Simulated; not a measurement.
**NaFeN: energy landscapes**

The task, for NaFeN: relax the cell and break the symmetry and see whether a relaxation comes back.

Computed with an electronic-structure code (DFT PBE, scalar-relativistic, plane waves, PAW, unless a step's input says otherwise).

### Step 1. Starting point

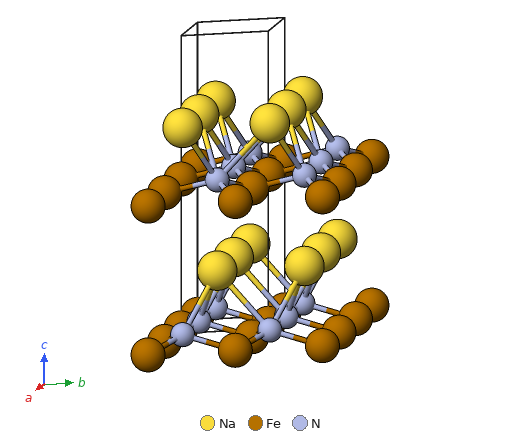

The starting structure, seen slightly off an axis (sodium yellow, iron orange, nitrogen light blue). 3×2×1 cells are drawn. Atoms on the faces are drawn again on the opposite ones.

As a file:

```
Na Fe N
1.0
     2.97920    0.00000    0.00000
    -1.48960    2.58006    0.00000
     0.00000    0.00000    9.67759
Na Fe N
2 2 2
Direct
  0.66667 0.33333 0.76069
  0.33333 0.66667 0.26069
  0.00000 0.00000 0.51817
  0.00000 0.00000 0.01817
  0.33333 0.66667 0.56578
  0.66667 0.33333 0.06578
```

Source of the structure: the Materials Project (structure only).

### Step 2. A first look at the start

The input, input.yaml:

```yaml
crystal:
  lattice:
    - [2.9791986867, 0.0, 0.0]
    - [-1.4895993434, 2.5800617456, 0.0]
    - [0.0, 0.0, 9.67759076]
  atoms:
    - { symbol: Na, position: [0.66666667, 0.33333333, 0.76069016] }
    - { symbol: Na, position: [0.33333333, 0.66666667, 0.26069016] }
    - { symbol: Fe, position: [0.0, 0.0, 0.51816637], spin: 4.0 }
    - { symbol: Fe, position: [0.0, 0.0, 0.01816637], spin: 4.0 }
    - { symbol: "N", position: [0.33333333, 0.66666667, 0.56578347] }
    - { symbol: "N", position: [0.66666667, 0.33333333, 0.06578347] }
basis:
  ecutwfc: 420
kpoints:
  mp_grid: { grid: [6, 6, 2] }
hamiltonian:
  xc: pbe
scf:
  occupations: { method: gaussian, width: 0.1 }
  lower_state_search: "off"
output:
  forces: true
  stress: true
  eigenvalues: true
  populations: true
magnetization:
  spin_polarized: true
```

Launch:

```sh
> dft run input.yaml --threads 1 --pin off --max-ram 2560MiB --backend cpu --events-out ev --progress --plain --runs-dir out
```

Output, shortened:

```text
[...]
SCF converged after 20 iterations
an eigenvalue changed by more than its tolerance at an iteration that met the thresholds in force, so the SCF went on 1 time: the last check found none over its tolerance
Magnetization: 0.0000 μB (30.0000 up, 30.0000 down)
Absolute magnetization: 0.0000 μB (∫|ρ↑−ρ↓|, with the PAW one-centre terms)
Spin contamination: 0.0000 ħ² per cell (⟨S²⟩ above its minimum at these occupations)
[...]
  atom   4  Fe    -0.00000000    -0.00000000    -0.08071632
  atom   5  N     -0.00000000     0.00000000    -0.03260872
  atom   6  N      0.00000000    -0.00000000    -0.03260872
[...]
--- Stress (GPa, compression-positive) ---
        3.518064      -0.000000       0.000000
       -0.000000       3.518064      -0.000000
        0.000000       0.000000       3.364500
  P = ⅓ Tr σ = 3.4669 GPa (34.669 kbar)
--- Band table (eV; the first three rows and the last of 28) ---
[...]
--- Löwdin populations: 6 sites ---
  site symbol       q [e]    m [muB]
     0     Na      8.5019    -0.0000
     1     Na      8.5019    -0.0000
     2     Fe     15.5930     0.0000
     3     Fe     15.5930     0.0000
     4      N      5.6865    -0.0000
     5      N      5.6865    -0.0000
  spilling = 0.007288 (of n_electrons = 60.000000)
```

It took 30 s on 1 thread of Intel Xeon at 2.50GHz (Skylake/Cascade Lake), shared host; peak memory 0.38 GiB.

Site by site:

```csv
atom,Löwdin electrons
Na1,8.50
Na2,8.50
Fe3,15.59
Fe4,15.59
N5,5.69
N6,5.69
```

The Löwdin counts miss 0.44 of the 60 electrons, which the atomic orbitals do not span, so they are no charges.

The probe gives pressure 3.5 GPa, largest force 0.11 eV/Å, gap on this mesh 0.34 eV. The gap decides the next run's mesh: 12×12×4 points and a smearing of 0.02 eV.

(Continued in part 2 of 3.)
